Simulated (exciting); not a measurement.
```
Pt Te
1.0
     4.26288    0.00000    0.00000
    -2.13144    3.69176    0.00000
     0.00000    0.00000    5.66177
Pt Te
2 2
Cartesian
  0.0000 0.0000 0.0000
  0.0000 0.0000 2.8309
  0.0000 2.4612 1.4154
  2.1315 1.2306 4.2463
```

Space group P6₃/mmc; a structure from a database of computed crystals, not necessarily the ambient phase.

Method: exciting, Kohn-Sham DFT of a periodic cell, PBEsol, all-electron LAPW+lo, shipped species files.

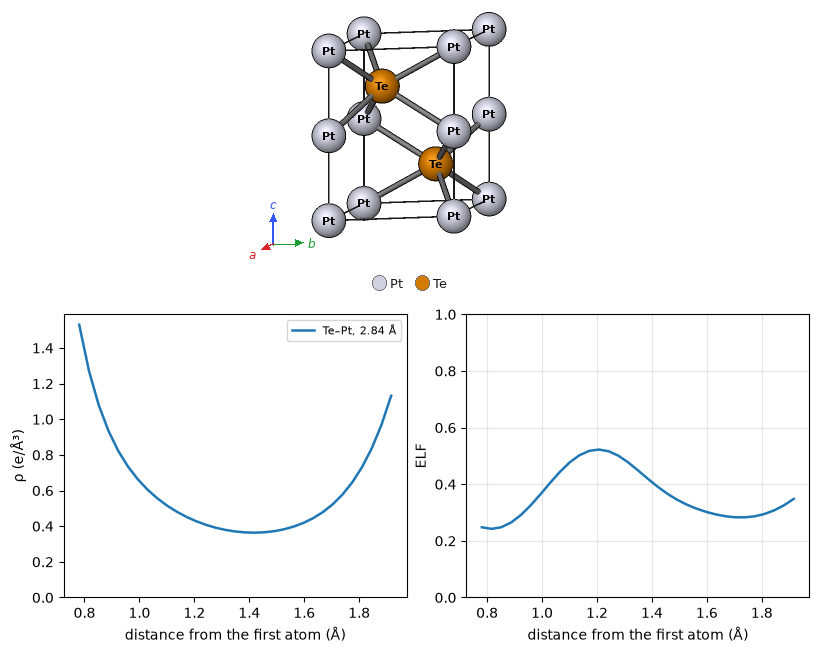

TePt. Total electron density and electron localisation function along straight lines between neighbouring atoms. The curves leave out the atomic cores. The structure is drawn too.

The calculation treats all electrons.

Q: What can be read from the curves?

A: Te–Pt (2.84 Å): ρ at the midpoint is about 0.36 e/Å³; the ELF peaks at about 0.50 in the valence shell of Te, 1.2 Å from its nucleus, and is about 0.40 at the midpoint.

Cost: the PBEsol single point behind this (4 atoms in its input) took 5.8 min of wall time on one thread of Intel Xeon Platinum 8488C (Sapphire Rapids). Command: `OMP_NUM_THREADS=1 exciting_smp`. The host was shared, so the time is rough.
